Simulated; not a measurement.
**ClFH3N2Ta: reading failed and doubtful runs**

Aim: try 3 inputs for ClFH3N2Ta as typed, read how each ends, and find what has to change.

Computed with an electronic-structure code, Gaussian basis. Level: the settings change from run to run.

### 1 The molecule

The structure was relaxed beforehand with PBE0-D4 in a triple-zeta def2 set. Ta takes a core potential in def2 sets; no spin-orbit term is included.

SMILES `[NH]=[Ta]([NH2])([F])[Cl]`, 8 atoms, charge 0, spin multiplicity 1.

Atoms are counted from 1 here; the program's logs count them from 0.

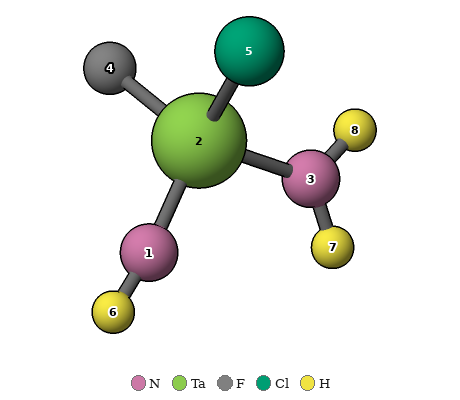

The geometry (nitrogen pink, tantalum green, fluorine grey, chlorine teal, hydrogen yellow); atoms are numbered from 1 in the order of the file.

### 2 Input 1

Contents of in.yaml:

```yaml
crystal:
  periodic: [false, false, false]
  atoms:
    - {symbol: N, position_ang: [-0.741128, 1.296874, 0.623211]}
    - {symbol: Ta, position_ang: [-0.318827, 0.112043, -0.500155]}
    - {symbol: N, position_ang: [0.864026, -0.991783, 0.459572]}
    - {symbol: F, position_ang: [-1.768729, -0.836850, -1.027217]}
    - {symbol: Cl, position_ang: [0.705235, 1.014861, -2.259789]}
    - {symbol: H, position_ang: [-1.070224, 2.003787, 1.193303]}
    - {symbol: H, position_ang: [1.146743, -0.865608, 1.376011]}
    - {symbol: H, position_ang: [1.271416, -1.788236, 0.081496]}
basis:
  gaussian: {orbitals: x2c-TZVPPall}
total_charge: 3
magnetization: {spin_polarized: true, initial_magnetization: 1}
hamiltonian: {xc: {name: RPBE}, dispersion: d4}
```

Run with:

```bash
$ dft run in.yaml --threads 4 --pin off --events-out ev --progress --plain --max-ram 10444MiB
```

Log:

```text
Functional definition: RPBE
  name "RPBE"
  cite "Hammer, Hansen & Nørskov, Phys. Rev. B 59, 7413 (1999) doi:10.1103/PhysRevB.59.7413"
  cite "Perdew, Burke & Ernzerhof, Phys. Rev. Lett. 77, 3865 (1996) doi:10.1103/PhysRevLett.77.3865"
  parameter kappa = 0.804
  parameter beta = 0.06672455060314922
  exchange = rpbe_x(kappa = kappa, mu = beta*pi^2/3)
  correlation = pbe_c(beta = beta)
1762 factors; their error is unknown
mean field evaluation 1: about -442882.1499 eV, gradient 1.5e2 eV
mean field evaluation 2: about -441031.1001 eV, gradient 5.4e2 eV
mean field evaluation 4: about -442943.1766 eV, gradient 8.6e1 eV
mean field evaluation 8: about -442967.0979 eV, gradient 4.1e1 eV
mean field evaluation 16: about -442979.3389 eV, gradient 2.2e0 eV
mean field evaluation 32: about -442979.3652 eV, gradient 1.4e-3 eV
mean field evaluation 64: about -441670.9085 eV, gradient 4.9e2 eV
mean field evaluation 96: about -442979.1564 eV, gradient 2.4e0 eV
mean field evaluation 128: about -442976.7640 eV, gradient 5.4e0 eV
mean field evaluation 160: about -442979.2477 eV, gradient 1.7e-1 eV
mean field -442979.36520001 eV, -16279.1914089022 hartree, gradient 1.1e-5 eV, S^2 1.768617; 12 other end points of the search recorded, 0 dependent functions left out
reference -442979.36525179 eV, -16279.1914108051 hartree; 57, 56 occupied and 217, 218 virtual orbitals, 1762 factors
Total energy: -442979.82238785 eV, -16279.2082102456 hartree
Relativity: scalar
```

It took 55 s on 4 threads of Intel Xeon Platinum 8375C at 2.90GHz, shared host; peak memory 1.3 GiB.

Diagnosis: It ended without an error, which proves nothing about the input. The charge is far from anything that the molecule holds. The typed spin has to follow the charge. Its coordinates are also moved off the relaxed structure (shortest distance 0.97 Å, against 1.01 Å), and have to be restored too. It asks for charge +3; the species has 0. Its energy belongs to another ion. To mend it, type the charge that the molecule really has.

### 3 Input 2

Contents of in.yaml:

```yaml
crystal:
  periodic: [false, false, false]
  atoms:
    - {symbol: N, position_ang: [-0.772008, 1.350911, 0.649178]}
    - {symbol: Ta, position_ang: [-0.332112, 0.116711, -0.520994]}
    - {symbol: N, position_ang: [0.900027, -1.033108, 0.478721]}
    - {symbol: F, position_ang: [-1.842426, -0.871718, -1.070018]}
    - {symbol: Cl, position_ang: [0.734620, 1.057147, -2.353946]}
    - {symbol: H, position_ang: [-1.114817, 2.087279, 1.243024]}
    - {symbol: H, position_ang: [1.194524, -0.901675, 1.433345]}
    - {symbol: H, position_ang: [1.324391, -1.862746, 0.084892]}
basis:
  gaussian: {orbitals: def2-SVPD, point_charges: [{charge: -1.00, position_ang: [6.263, -0.098, 0.185]}]}
total_charge: 1
magnetization: {spin_polarized: true, initial_magnetization: 1}
hamiltonian: {xc: {name: PBE0}, dispersion: d2}
output: {forces: true}
```

The command is unchanged.

Log:

```text
Error: YAML parse error: error: line 16 column 45: hamiltonian.dispersion: `d2` is not `none`, `rvv10`, `d3bj`, `d3bjatm`, `d4` or a map `{method: …, s8: …, a1: …, a2_bohr: …}` (numbers without units, a2 in bohr) or `{method: …, functional: …}`
  --> <input>:16:45
   |
14 | total_charge: 1
15 | magnetization: {spin_polarized: true, initial_magnetization: 1}
16 | hamiltonian: {xc: {name: PBE0}, dispersion: d2}
   |                                             ^ hamiltonian.dispersion: `d2` is not `none`, `rvv10`, `d3bj`, `d3bjatm`, `d4` or a map `{method: …, s8: …, a1: …, a2_bohr: …}` (numbers without units, a2 in bohr) or `{method: …, functional: …}`
17 | output: {forces: true}
   |
```

It took 0.05 s on 4 threads of Intel Xeon Platinum 8375C at 2.90GHz, shared host.

**Diagnosis.** The program refused the input. d2 isn't among the dispersion terms that the program offers. It also asks for charge 1 and multiplicity 2, another species or state than the molecule above. Fix: name d3bj, d3bjatm, d4 or rvv10, or leave the key out, and remove the point charge, and set charge and spin to those of the species named.

### 4 Input 3

Contents of in.yaml:

```yaml
crystal:
  periodic: [false, false, false]
  atoms:
    - {symbol: N, position_ang: [-0.772008, 1.350911, 0.649178]}
    - {symbol: Ta, position_ang: [-0.332112, 0.116711, -0.520994]}
    - {symbol: N, position_ang: [0.900027, -1.033108, 0.478721]}
    - {symbol: F, position_ang: [-1.842426, -0.871718, -1.070018]}
    - {symbol: Cl, position_ang: [0.734620, 1.057147, -2.353946]}
    - {symbol: H, position_ang: [-1.114817, 2.087279, 1.243024]}
    - {symbol: H, position_ang: [1.194524, -0.901675, 1.433345]}
    - {symbol: H, position_ang: [-0.722008, 1.350911, 0.699178]}
basis:
  gaussian: {orbitals: def2-SVP}
hamiltonian: {xc: {name: r2SCAN}}
scf: {lower_state_search: off}
output: {forces: true}
```

The command is unchanged.

Log:

```text
Functional definition: r2SCAN
  name "r2SCAN"
  cite "Furness, Kaplan, Ning, Perdew & Sun, J. Phys. Chem. Lett. 11, 8208 (2020) doi:10.1021/acs.jpclett.0c02405"
  cite "Furness, Kaplan, Ning, Perdew & Sun, J. Phys. Chem. Lett. 11, 9248 (2020) doi:10.1021/acs.jpclett.0c03077"
  parent r2scan
  parameter k0 = 0.174
  parameter k1 = 0.065
  parameter a1 = 4.9479
  exchange = r2scan_x(k0 = k0, k1 = k1, a1 = a1)
  correlation = r2scan_c
these checks for a lower state are left out or cut short: stability, starts, cluster_reference, orbital_swaps, neighbouring_geometries, increment
1165 factors; their error is unknown
mean field evaluation 1: about -18766.7757 eV, gradient 1.8e2 eV
mean field evaluation 2: about -18403.6582 eV, gradient 3.3e2 eV
mean field evaluation 4: about -18785.0156 eV, gradient 1.2e2 eV
mean field evaluation 8: about -18817.3159 eV, gradient 5.8e0 eV
mean field evaluation 16: about -18816.9894 eV, gradient 4.4e-2 eV
mean field -18816.98936486 eV, -691.5116045453 hartree, gradient 6.7e-6 eV, S^2 0.000000; 0 other end points of the search recorded, 0 dependent functions left out
the calculation of the forces begins
reference -18816.98938573 eV, -691.5116053122 hartree; 28, 28 occupied and 79, 79 virtual orbitals, 1165 factors
Total energy: -18816.98938573 eV, -691.5116053122 hartree
Atom 0 at    -0.772008     1.350911     0.649178 Å, force -13062.437538     8.045231 -13052.950300 eV/Å
Atom 1 at    -0.332112     0.116711    -0.520994 Å, force     4.241844    -5.984551    -0.018585 eV/Å
Atom 2 at     0.900027    -1.033108     0.478721 Å, force    -3.418071     2.761022    -3.379101 eV/Å
Atom 3 at    -1.842426    -0.871718    -1.070018 Å, force    -0.066174    -0.104790     0.035742 eV/Å
Atom 4 at     0.734620     1.057147    -2.353946 Å, force     0.124238     0.081756    -0.072220 eV/Å
Atom 5 at    -1.114817     2.087279     1.243024 Å, force     0.378517    -1.483941    -1.463441 eV/Å
Atom 6 at     1.194524    -0.901675     1.433345 Å, force     0.383893    -0.064827     0.697215 eV/Å
Atom 7 at    -0.722008     1.350911     0.699178 Å, force 13060.793290    -3.249900 13057.150691 eV/Å
Dipole moment:    -0.377442     0.782222     0.608486 e Å
Checks for a lower state left out: stability, starts, cluster_reference, orbital_swaps, neighbouring_geometries, increment
```

It took 1.6 s on 4 threads of Intel Xeon Platinum 8375C at 2.90GHz, shared host.

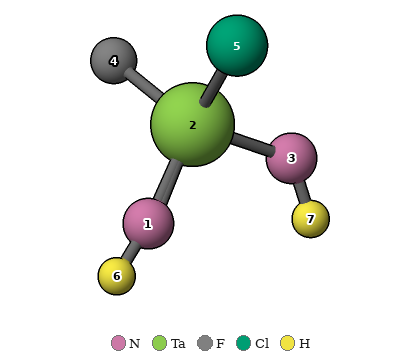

The geometry of this input.

Diagnosis: It ended without an error, which proves nothing about the input. One atom was put on top of another. The shortest distance is 0.07 Å (N1–H8), against 1.01 Å in the relaxed molecule. Its energy is no property of the relaxed molecule. Cure: restore the atom's position.

### 5 Summary

| input | level | ended | cause | time |
| --- | --- | --- | --- | --- |
| 1 | RPBE/x2c-TZVPPall | converged | the charge is far from anything that the molecule holds | 55 s |
| 2 | PBE0/def2-SVPD | refused | d2 isn't among the dispersion terms that the program offers | 0.05 s |
| 3 | r2SCAN/def2-SVP | converged | one atom was put on top of another | 1.6 s |

In words: 2 converged, 1 refused. A refusal costs next to no computing time. The dangerous case is the input that converges on a wrong geometry, charge, spin, basis or grid: often only a look at the input shows it.
